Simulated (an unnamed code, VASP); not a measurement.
# Cross-check of Si27C26N (Moissanite 3C) between VASP and the unnamed code

One calculation is typed for both programs; each brings its own data sets and cutoff. How far apart do they land? The structure shown is the end of the VASP relaxation below.

Method: plane waves, with VASP 6.6.1 beside it; single point at PBEsol, in the unnamed code.

### 1. Starting point

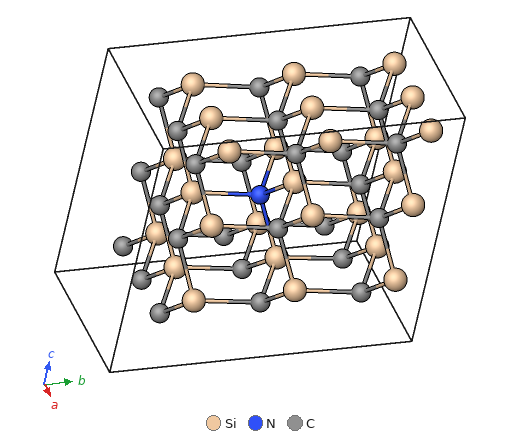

Start, viewed slightly off an axis; silicon light orange, nitrogen blue, carbon grey.

The cell holds 54 atoms: 27 Si, 1 N and 26 C. Cell: a = 9.245 Å, b = 9.245 Å, c = 9.245 Å, α = 60.0°, β = 60.0°, γ = 60.0°. It derives from SiC (Moissanite 3C). Nearest the centre at fractional (0.250, 0.250, 0.250): N28 at 0.01 Å, Si14 at 1.91 Å, Si13 at 1.91 Å, Si11 at 1.91 Å, Si5 at 1.92 Å, C37 at 3.06 Å, C39 at 3.06 Å, C43 at 3.06 Å. The cell carries charge +1.

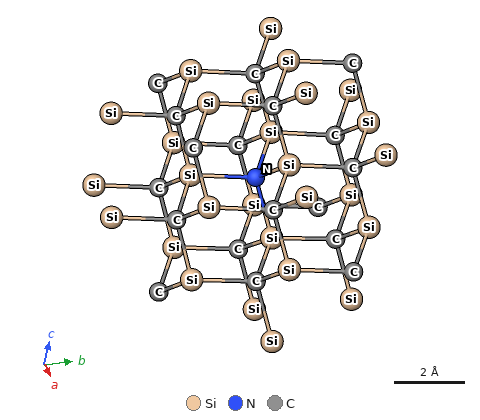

The atoms within 5 Å of the centre.

### 2. VASP: relaxation, PBEsol

This run makes the geometry at which the two programs are then compared.

Lines of VASP's logs that name or quote its potential files are left out.

The input, INCAR:

```
SYSTEM = Si27C26N
PREC = Normal
ENCUT = 400
EDIFF = 1E-05
NELM = 120
ISMEAR = 0
SIGMA = 0.05
LREAL = Auto
ALGO = Fast
GGA = PS
NELECT = 216
LORBIT = 11
LWAVE = True
LCHARG = .FALSE.
KPAR = 4
NCORE = 2
IBRION = 2
NSW = 50
ISIF = 2
EDIFFG = -0.03
POTIM = 0.4
MAXMIX = 40
ISYM = 0
```

The input, POSCAR:

```
Si27C26N
1.0
    0.0000000000      6.5370000000      6.5370000000
    6.5370000000      0.0000000000      6.5370000000
    6.5370000000      6.5370000000      0.0000000000
Si N C
27 1 26
Direct
    0.0000000000      0.0000000000      0.0000000000
    0.0000000000      0.0000000000      0.3333333300
    0.0000000000      0.0000000000      0.6666666700
    0.0000000000      0.3333333300      0.0000000000
    0.0002097900      0.3309109800      0.3323759100
    0.0000000000      0.3333333300      0.6666666700
    0.0000000000      0.6666666700      0.0000000000
    0.0000000000      0.6666666700      0.3333333300
    0.0000000000      0.6666666700      0.6666666700
    0.3333333300      0.0000000000      0.0000000000
    0.3250555300      0.0065448700      0.3365077800
    0.3333333300      0.0000000000      0.6666666700
    0.3311153300      0.3363198700      0.9946545500
    0.3286991100      0.3348320500      0.3323349100
    0.3333333300      0.3333333300      0.6666666700
    0.3333333300      0.6666666700      0.0000000000
    0.3333333300      0.6666666700      0.3333333300
    0.3333333300      0.6666666700      0.6666666700
    0.6666666700      0.0000000000      0.0000000000
    0.6666666700      0.0000000000      0.3333333300
    0.6666666700      0.0000000000      0.6666666700
    0.6666666700      0.3333333300      0.0000000000
    0.6666666700      0.3333333300      0.3333333300
    0.6666666700      0.3333333300      0.6666666700
    0.6666666700      0.6666666700      0.0000000000
    0.6666666700      0.6666666700      0.3333333300
    0.6666666700      0.6666666700      0.6666666700
    0.2430710300      0.2514440500      0.2494445800
    0.2480627200      0.2489990400      0.5883902300
    0.2520996500      0.2500499800      0.9166118700
    0.2483602900      0.5845378500      0.2528167900
    0.2500000000      0.5833333300      0.5833333300
    0.2471232400      0.5796688000      0.9196948800
    0.2497208600      0.9209037900      0.2472902400
    0.2546204400      0.9176398200      0.5817838100
    0.2500000000      0.9166666700      0.9166666700
    0.5774745900      0.2526987400      0.2553480000
    0.5833333300      0.2500000000      0.5833333300
    0.5816473300      0.2484066100      0.9184157700
    0.5833333300      0.5833333300      0.2500000000
    0.5833333300      0.5833333300      0.5833333300
    0.5833333300      0.5833333300      0.9166666700
    0.5856255400      0.9105161700      0.2504107300
    0.5833333300      0.9166666700      0.5833333300
    0.5833333300      0.9166666700      0.9166666700
    0.9156901800      0.2466148600      0.2495087200
    0.9115650700      0.2500860200      0.5832772100
    0.9166666700      0.2500000000      0.9166666700
    0.9140027600      0.5849484300      0.2507324800
    0.9166666700      0.5833333300      0.5833333300
    0.9166666700      0.5833333300      0.9166666700
    0.9166666700      0.9166666700      0.2500000000
    0.9166666700      0.9166666700      0.5833333300
    0.9166666700      0.9166666700      0.9166666700
```

The input, KPOINTS:

```
Automatic mesh
0
Gamma
2 2 2
0 0 0
```

PAW data sets: Si, N and C (PBE family, release 64).

Launch:

```bash
mpirun -np 8 vasp_std
```

Numbers of over 12 decimals in the logs are rounded to 6 here.

Log:

```text
[banner, memory and clock lines left out]
running    8 mpi-ranks, on    1 nodes
[...]
|                                                                             |
|               ----> ADVICE to this user running VASP <----                  |
|                                                                             |
|     You enforced a specific xc type in the INCAR file but a different       |
|     [... a line on the potential file left out ...]
|     I HOPE YOU KNOW WHAT YOU ARE DOING!                                     |
|                                                                             |

 LDA part: xc-table for (Slater+PW92), standard interpolation
 POSCAR, INCAR and KPOINTS ok, starting setup
[...]
entering main loop
       N       E                     dE             d eps       ncg     rms          rms(c)
DAV:   1     0.564417894123E+03    0.56442E+03   -0.84911E+04  2176   0.116E+03
DAV:   2    -0.421164907920E+03   -0.98558E+03   -0.94394E+03  2752   0.228E+02
[...]
RMM:  14    -0.438550419578E+03    0.76026E-04   -0.35111E-04  2176   0.442E-02    0.227E-02
RMM:  15    -0.438550430416E+03   -0.10838E-04   -0.14764E-04  2156   0.253E-02    0.117E-02
RMM:  16    -0.438550428407E+03    0.20094E-05   -0.19152E-05  1394   0.996E-03
   1 F= -.43855043E+03 E0= -.43855043E+03  d E =-.438550E+03
[... from here on, the cycles between the ionic steps are left out ...]
   2 F= -.43892596E+03 E0= -.43892596E+03  d E =-.375531E+00
   3 F= -.43904764E+03 E0= -.43904764E+03  d E =-.497209E+00
   4 F= -.43909062E+03 E0= -.43909062E+03  d E =-.429780E-01
   5 F= -.43909062E+03 E0= -.43909062E+03  d E =-.429821E-01
   6 F= -.43909908E+03 E0= -.43909908E+03  d E =-.845927E-02
   7 F= -.43909972E+03 E0= -.43909972E+03  d E =-.910432E-02
   8 F= -.43910263E+03 E0= -.43910263E+03  d E =-.291142E-02
   9 F= -.43910305E+03 E0= -.43910305E+03  d E =-.332294E-02
  10 F= -.43910434E+03 E0= -.43910434E+03  d E =-.129574E-02
  11 F= -.43910434E+03 E0= -.43910434E+03  d E =-.129683E-02
  12 F= -.43910476E+03 E0= -.43910476E+03  d E =-.416816E-03
 trial-energy change:   -0.000417  1 .order   -0.000412   -0.000753   -0.000072
 step:   1.2373(harm=  1.2373)  dis= 0.00230  next Energy=  -439.104759 (dE=-0.416E-03)
 reached required accuracy - stopping structural energy minimisation
 writing wavefunctions
```

Parts of OUTCAR (step 2):

```text
  Total      -18.6394929    -18.6481365    -18.6640851      0.0353923     -0.0050430      0.0497060
  in kB      -53.4538788    -53.4786666    -53.5244038      0.1014972     -0.0144621      0.1425458
  external PRESSURE =     -53.4856497 kB  Pullay stress =       0.0000000 kB

 POSITION                                       TOTAL-FORCE (eV/Angst)
 -----------------------------------------------------------------------------------
      6.53821      6.53458     13.06990         0.003414     -0.006310      0.003386
      8.71860      8.71335     13.06297        -0.006902      0.001793     -0.002726
     10.89488     10.89107     13.06305         0.006329      0.003014     -0.001321
      8.71794     13.06172      8.71226         0.003889      0.005135      0.000115
      4.37547      8.69596      8.69557        -0.000860      0.009442      0.005816
      6.54658     10.89031      8.71287         0.002558     -0.001249     -0.006098
     10.89483     13.06332     10.88993         0.000800     -0.000311      0.007640
      6.54749      8.71312     10.88871        -0.005162      0.008462      0.008131
      8.71830     10.89098     10.89095         0.011514     -0.009186     -0.007377
     13.06699      8.71462      8.71541         0.006351     -0.000046     -0.007930
      8.70235      4.37021      8.69686        -0.000784     -0.002233     -0.000758
     10.89623      6.54221      8.71488        -0.003962      0.001458     -0.009835
      8.70309      8.69672      4.36895        -0.007694      0.001657      0.006105
      4.37581      4.36935      4.36933         0.004977      0.000455      0.002454
[...]
-----------------------------------------------------------------------------------
    total drift:                               -0.011775      0.032945      0.038974

  FREE ENERGIE OF THE ION-ELECTRON SYSTEM (eV)
  ---------------------------------------------------
  free  energy   TOTEN  =      -439.1047601148 eV

  energy  without entropy=     -439.1047601148  energy(sigma->0) =     -439.10476011

 reached required accuracy - stopping structural energy minimisation

[... 1 further part left out ...]
```

### 3. The unnamed code: single point, PBEsol

The unnamed code runs on its default PAW (the set named soft_2) files.

The same cell, functional, mesh and smearing now go to the unnamed code, which takes its cutoff from its data sets.

The input, input.yaml:

```yaml
crystal:
  lattice:
    - [0.0, 6.537, 6.537]
    - [6.537, 0.0, 6.537]
    - [6.537, 6.537, 0.0]
  atoms:
    - { symbol: Si, position: [0.9994091, 0.99996323, 0.00022126] }
    - { symbol: Si, position: [0.99875433, 0.99955796, 0.33417361] }
    - { symbol: Si, position: [0.99887113, 0.99945421, 0.66719467] }
    - { symbol: Si, position: [0.99862585, 0.33413489, 0.99949554] }
    - { symbol: Si, position: [0.99556841, 0.33463956, 0.33469902] }
    - { symbol: Si, position: [0.99866901, 0.33418558, 0.66727995] }
    - { symbol: Si, position: [0.9988079, 0.66708332, 0.99955792] }
    - { symbol: Si, position: [0.99849647, 0.66720826, 0.33439574] }
    - { symbol: Si, position: [0.99920661, 0.666841, 0.66684491] }
    - { symbol: Si, position: [0.33371856, 0.99952385, 0.99940384] }
    - { symbol: Si, position: [0.33384734, 0.99655784, 0.3346872] }
    - { symbol: Si, position: [0.33355217, 0.9996105, 0.66724426] }
    - { symbol: Si, position: [0.33368369, 0.33465772, 0.99670049] }
    - { symbol: Si, position: [0.33370568, 0.33469373, 0.33469712] }
    - { symbol: Si, position: [0.33311385, 0.3339008, 0.66642079] }
    - { symbol: Si, position: [0.33351573, 0.66734824, 0.99955479] }
    - { symbol: Si, position: [0.33305854, 0.66642814, 0.33385477] }
    - { symbol: Si, position: [0.33324578, 0.66633365, 0.66645148] }
    - { symbol: Si, position: [0.66658241, 0.99943651, 0.99956726] }
    - { symbol: Si, position: [0.66634676, 0.99947115, 0.3344592] }
    - { symbol: Si, position: [0.66639852, 0.99960816, 0.66696882] }
    - { symbol: Si, position: [0.66626149, 0.33412742, 0.99957046] }
    - { symbol: Si, position: [0.66539472, 0.33392935, 0.33394829] }
    - { symbol: Si, position: [0.66542406, 0.33390336, 0.6663565] }
    - { symbol: Si, position: [0.66638728, 0.66679137, 0.99981325] }
    - { symbol: Si, position: [0.66546051, 0.66632859, 0.33400718] }
    - { symbol: Si, position: [0.66621661, 0.66684242, 0.66713594] }
    - { symbol: "N", position: [0.24914655, 0.25012738, 0.25023091] }
    - { symbol: C, position: [0.24884295, 0.24981377, 0.58255202] }
    - { symbol: C, position: [0.24877883, 0.2497325, 0.91870021] }
    - { symbol: C, position: [0.24868995, 0.5825574, 0.2497943] }
    - { symbol: C, position: [0.24930753, 0.58350778, 0.58353722] }
    - { symbol: C, position: [0.24900121, 0.58248916, 0.91870283] }
    - { symbol: C, position: [0.24894899, 0.918692, 0.2495995] }
    - { symbol: C, position: [0.24903774, 0.91860129, 0.58251008] }
    - { symbol: C, position: [0.24927664, 0.91696303, 0.91684139] }
    - { symbol: C, position: [0.58148412, 0.24969463, 0.24982618] }
    - { symbol: C, position: [0.58269967, 0.24975287, 0.58359097] }
    - { symbol: C, position: [0.58151212, 0.2496514, 0.91858882] }
    - { symbol: C, position: [0.58262046, 0.58356857, 0.24994201] }
    - { symbol: C, position: [0.58284164, 0.58354523, 0.58365433] }
    - { symbol: C, position: [0.58276568, 0.58340899, 0.91697086] }
    - { symbol: C, position: [0.58164465, 0.91859905, 0.24980955] }
    - { symbol: C, position: [0.58277269, 0.91665053, 0.58374744] }
    - { symbol: C, position: [0.58302422, 0.91659768, 0.91676923] }
    - { symbol: C, position: [0.91766193, 0.24973596, 0.24971988] }
    - { symbol: C, position: [0.91769572, 0.24966867, 0.58249473] }
    - { symbol: C, position: [0.91585602, 0.24981813, 0.91692149] }
    - { symbol: C, position: [0.91768731, 0.58242054, 0.24975698] }
    - { symbol: C, position: [0.91594178, 0.58344462, 0.583668] }
    - { symbol: C, position: [0.91619444, 0.58334368, 0.91665596] }
    - { symbol: C, position: [0.91594034, 0.91678716, 0.2501076] }
    - { symbol: C, position: [0.9162324, 0.91671533, 0.58336311] }
    - { symbol: C, position: [0.91621534, 0.91667378, 0.91683861] }
total_charge: 1
hamiltonian:
  xc: pbesol
  pseudopotentials: { kind: paw }
kpoints:
  mp_grid: { grid: [2, 2, 2] }
scf:
  occupations: { method: gaussian, width: 0.05 }
  n_extra_bands: 17
output:
  forces: true
  eigenvalues: true
  write_density: true
  write_potential: true
  elf: true
  volumetric_format: npy
```

Launch:

```bash
dft run input.yaml --threads 8 --pin off --max-ram 18432MiB --backend cpu --events-out ev --progress --plain --runs-dir out
```

Log:

```text
scf.n_extra_bands = 17 over 108 filled bands (N_el = 216.0): the run solves 125 bands
Engine: dft, aarch64-unknown-linux-gnu
Pseudopotentials: kind: paw
Pseudopotential: Si, paw, valence charge 4, recommended cutoff 420 eV (normal), Si.paw
Pseudopotential: N, paw, valence charge 5, recommended cutoff 420 eV (normal), N.paw
Pseudopotential: C, paw, valence charge 4, recommended cutoff 420 eV (normal), C.paw
Functional definition: PBEsol
  exchange = pbesol_x
  correlation = pbesol_c
Crystal: 54 atoms, lattice volume = 558.683 Å³
Basis set: ecut = 420 eV, 10969 PW (Γ), exchange–correlation on 128×128×128 points (8 copies of the dense FFT grid, shifted against one another)
Bands: 125, of which v1, the nominal top of the filled ones, is band 108 counted from 1 (107 counted from 0)
Symmetry: 1 space group operations
Space group: P1 (ITA 1), of the structure as read, at distance tolerance 8.2e-5 Å
k-points: 8
Non-local potential: Si, projectors of the file, l = 0: 2, l = 1: 2, l = 2: 2
Non-local potential: N, projectors of the file, l = 0: 2, l = 1: 2, l = 2: 1
Non-local potential: C, projectors of the file, l = 0: 2, l = 1: 2, l = 2: 1
PAW form: soft (Blöchl's): semilocal exchange-correlation on the pseudo side does not see the compensation charge
PAW frozen core: Si, regenerated for the run's functional, and the local potential with it (the file was generated under x = pbe(κ = 0.804, μ = 0.219515), c = pbe(β = 0.066725))
PAW frozen core: N, regenerated for the run's functional, and the local potential with it (the file was generated under x = pbe(κ = 0.804, μ = 0.219515), c = pbe(β = 0.066725))
PAW frozen core: C, regenerated for the run's functional, and the local potential with it (the file was generated under x = pbe(κ = 0.804, μ = 0.219515), c = pbe(β = 0.066725))
PAW one-centre angular grid: Si, 110 points (default); XC on 64 Gauss nodes
PAW one-centre angular grid: N, 110 points (default); XC on 64 Gauss nodes
PAW one-centre angular grid: C, 110 points (default); XC on 64 Gauss nodes
Initial density: superposition of atomic densities (neutral atoms scaled as one to the charged cell's electrons: chi_scale 0, normalization atom), corrected by the library's trained network
Initial wavefunctions: pseudopotential atomic-orbital guess
Functional: x = pbesol(κ = 0.804, μ = 0.123457), c = pbesol(β = 0.046)
SCF iter   1: F=—  HF=-23598.581076 eV  |F-HF|=—  |Δ(HF+E_count)|=         —  Δρ=5.14e-3  dr2=1.93e-1  ethr=1.77e-3  ⟨swp⟩=6.8  Hψ=4825  notcnv=0  defer=35
preconditioner: auto → Resta (q_TF=auto, 2.329 Å⁻¹)  ε∞=6.4  [insulator: Δε(μ)=1.188 eV  Ē_g=9.980 eV  σ=0.050 eV  W_gap=1.00  n_scr=112 (ndim 8)  ℏωp=23.1 eV  f_vac=0.000  D(μ)=0.00/eV (n_scr^D=0)  ε∞_Penn≈6.4]
SCF iter   2: F=—  HF=-23598.533820 eV  |F-HF|=—  |Δ(HF+E_count)|=   4.73e-2  Δρ=1.73e-3  dr2=2.27e-2  ethr=8.94e-5  ⟨swp⟩=2.0  Hψ=1619  notcnv=0  defer=43
SCF iter   3: F=—  HF=-23598.529169 eV  |F-HF|=—  |Δ(HF+E_count)|=   4.65e-3  Δρ=5.62e-4  dr2=2.09e-3  ethr=1.05e-5  ⟨swp⟩=2.9  Hψ=2161  notcnv=0  defer=43
SCF iter   4: F=—  HF=-23598.529029 eV  |F-HF|=—  |Δ(HF+E_count)|=   1.41e-4  Δρ=8.97e-5  dr2=4.61e-5  ethr=9.68e-7  ⟨swp⟩=2.0  Hψ=1540  notcnv=0  defer=43
SCF iter   5: F=—  HF=-23598.529371 eV  |F-HF|=—  |Δ(HF+E_count)|=   3.43e-4  Δρ=4.65e-5  dr2=1.13e-5  ethr=2.14e-8  ⟨swp⟩=2.0  Hψ=1782  notcnv=0  defer=43
SCF iter   6: F=—  HF=-23598.529369 eV  |F-HF|=—  |Δ(HF+E_count)|=   1.75e-6  Δρ=1.28e-5  dr2=8.36e-7  ethr=5.23e-9  ⟨swp⟩=2.0  Hψ=1768  notcnv=0  defer=43
SCF iter   7: F=-23598.529369 eV  HF=-23598.529369 eV  |F-HF|=9.32e-9  |Δ(HF+E_count)|=   9.92e-8  Δρ=2.48e-6  dr2=3.50e-8  ethr=4.63e-11  ⟨swp⟩=17.6  Hψ=9073  notcnv=0
SCF 1 converged in 7 iterations: F = -23598.529369 eV  dr2 = 3.50e-8
  greatest PAW one-centre occupation: 0.781 electrons in one spin orbital (limit 2), on the N atom at site 27 (counted from 0), in its partial waves of l = 0
SCF converged after 7 iterations
Free energy (F): -23598.529369 eV
Harris-Foulkes:  -23598.529369 eV  (|F-HF|=9.32e-9)
Internal energy: -23598.529369 eV  (E = F + TS)
E sigma→0 (E₀):  -23598.529369 eV
Fermi energy:    10.021527 eV
--- Per-component energies (eV) ---
  E_band       = 744.381486
  E_kinetic    = 3673.457717
  E_local      = -2921.769075  (includes V_loc(G=0)·N_el)
  E_nonlocal   = 1415.667405
  E_hartree    = 893.388447
  E_xc         = -2823.676369
  E_vxc        = -2947.124324  (∫ρ·V_xc dr)
  E_paw        = -16073.232380  (= ΣΔE_a)
  E_vpaw       = -262.628042  (= ΣTr[D̂ρ^β])
  E_aug_tail   = 0.000397  (compensation charges beyond the density's cutoff)
  E_ewald      = -7763.794361
  E_core_change = 1.428850  (= ΣΔE_core)
  E_smearing   = -0.000000  (= −TS)
  E_closure    = 0.000000  (closes the sum)
  E_deformation_potential = 18.049898  (in the stress; not in F)
  Σ components = -23598.529369   (vs F -23598.529369, Δ=0.00e0)
--- Forces (eV/Å), atoms counted from 1 ---
  atom   1  Si     0.00432373    -0.00793259     0.00053579
  atom   2  Si    -0.00387059     0.00024564    -0.01241213
  atom   3  Si     0.00546196    -0.00111291    -0.01055590
  atom   4  Si     0.00436238    -0.00343395    -0.00021255
  atom   5  Si     0.00264455     0.00256798    -0.00108660
  atom   6  Si     0.01037877    -0.00483415    -0.00642512
  atom   7  Si     0.00004577    -0.00927114     0.00381536
  atom   8  Si     0.00192840     0.00812590     0.00550474
  atom   9  Si     0.01195331    -0.01124395    -0.00944512
  atom  10  Si     0.00110108     0.00009205    -0.00735666
  atom  11  Si    -0.00507986     0.00129675    -0.00644348
  atom  12  Si    -0.00321632     0.00520424    -0.00996254
  atom  13  Si    -0.01045667    -0.00467453     0.00877395
  atom  14  Si     0.01227353     0.00259208     0.00408181
  atom  15  Si     0.00043958    -0.00268738     0.00871132
  atom  16  Si    -0.00392269     0.00353542    -0.00583552
  atom  17  Si     0.00416668     0.01396925    -0.00783956
  atom  18  Si    -0.01307443    -0.00873078    -0.00330757
  atom  19  Si    -0.00570548    -0.00387445    -0.00477072
  atom  20  Si    -0.00163803     0.00301245    -0.00057483
  atom  21  Si    -0.00389530    -0.00345089    -0.00820753
  atom  22  Si     0.01090295     0.00550910     0.01461430
  atom  23  Si     0.00743044     0.00208945    -0.00244623
  atom  24  Si    -0.00177904    -0.00247264     0.00348427
[...]
atom  47  C      0.00495869     0.00660378     0.00597452
  atom  48  C      0.00539185     0.00455367     0.01808220
  atom  49  C      0.00597152     0.00255067     0.00257991
  atom  50  C     -0.00640658    -0.00010518     0.00741818
  atom  51  C      0.01318907    -0.00548657    -0.00364938
  atom  52  C      0.00200156     0.00359392     0.00516483
  atom  53  C      0.00436255     0.00285449    -0.01963908
  atom  54  C      0.00489478    -0.00650328    -0.00238612
  max |Σ_I F_I| component: 1.90e-6 eV/Å
--- Band table (eV; the first three rows and the last of 8) ---
  k-point 0: bands = [... 104 lower, 8.6378, 9.4006, 9.4016, 9.4021, 11.5799, 11.9688, 11.9700, 11.9823, ... 13 higher]
  k-point 1: bands = [... 104 lower, 9.0001, 9.0009, 9.1352, 9.1364, 11.7676, 12.0304, 12.0317, 12.0567, ... 13 higher]
  k-point 2: bands = [... 104 lower, 8.9998, 9.0017, 9.1355, 9.1364, 11.7673, 12.0308, 12.0311, 12.0571, ... 13 higher]
  k-point 7: bands = [... 104 lower, 9.0002, 9.0008, 9.1346, 9.1368, 11.7672, 12.0310, 12.0313, 12.0572, ... 13 higher]
```

The job ended after 16 s (8 threads of Arm Neoverse N1, shared host; peak memory 3.4 GiB; 2 min of CPU time).

Reading the cycles: dr2 is the Hartree energy of the density residual (eV), the measure of convergence; HF is the Harris–Foulkes estimate of the energy, which meets the free energy F at convergence.

### 4. Differences

Known differences besides the PAW data sets themselves: the cutoff is 420 eV in the unnamed code and 400 eV in VASP (PREC = Normal, projectors in real space); the unnamed code makes its cores anew for this functional, VASP keeps those of its PBE data sets; VASP leaves aspherical gradient terms in its spheres out (LASPH is not set), the unnamed code keeps them. Total energies have different zeros and are not compared.

Compared:

```csv
quantity,unnamed code,VASP,difference
gap on the k mesh (eV),1.239,1.223,+0.017
```

At this near-relaxed geometry the largest component of a force difference is 10 meV/Å.

### 5. What came out

```yaml
difference_in_gap_on_the_k_mesh_single_point_pbesol: 0.017 eV
```

What this shows: The difference in gap on the k mesh is 0.017 eV (single point, PBEsol), within the 0.08 eV picked in this series as the mark of a large difference. Differences of this kind measure data sets and numerical settings, not the functional's error against experiment.

[Lines on the potential files, build, host, timing and source positions are cut from VASP's logs without a mark.]

[Logs are printed without paths, hosts, clocks, repeated set-up lines and the standing remarks that a program may print on its own settings, such as how far it seeks lower states.]

[Hosts, paths, dates, database ids (printed as entryN), source tags and the programs' standing remarks are cut or masked in the printed files.]
